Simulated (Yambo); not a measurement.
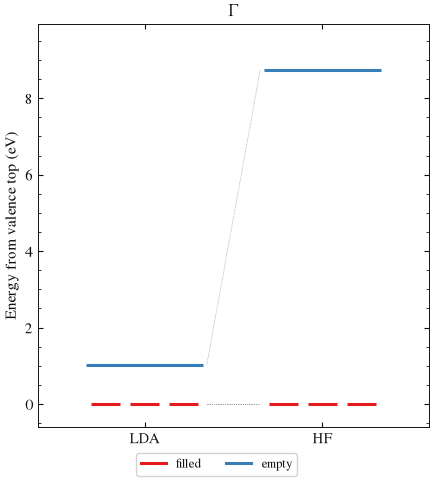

Levels at Γ in LDA and in HF, each set counted from its own valence top. Only the states that were corrected are drawn, so degenerate partners can be missing.

System: zincblende ZnSe, space group F-43m (No. 216), 2 atoms in the primitive cell; cubic a = 5.668 Å. Starting point: LDA, PseudoDojo 0.4.1 SR LDA standard, no spin polarisation, no spin-orbit coupling, 4×4×4 k mesh, 1170 eV cutoff, fixed occupations (Yambo). Many-body step: HF with cutoff of exchange and Vxc 86 Ry.

What does HF do to the gap?

Answer. Over the k points that were corrected, the smallest gap goes from 1.03 eV in LDA (direct at Γ) to 8.73 eV in HF (direct at Γ), a change of +7.70 eV (+748 %).

```csv
k point,LDA direct gap (eV),HF direct gap (eV)
Γ,1.03,8.73
```

Hartree-Fock has no screening and overstates gaps by far. The k mesh is coarse (spacing up to 0.48 Å⁻¹), so the values aren't converged. The potentials hold a filled d shell without the s and p states of that shell, which can shift GW gaps by tenths of an eV, either way. Spin-orbit coupling is left out, which matters for Se.

The Yambo run behind this (2 atoms in its input) needed 1.9 s (wall time) on one thread of Intel Xeon 6975P-C (Granite Rapids). The host was shared, so the time is rough. The ground-state run before it isn't counted.
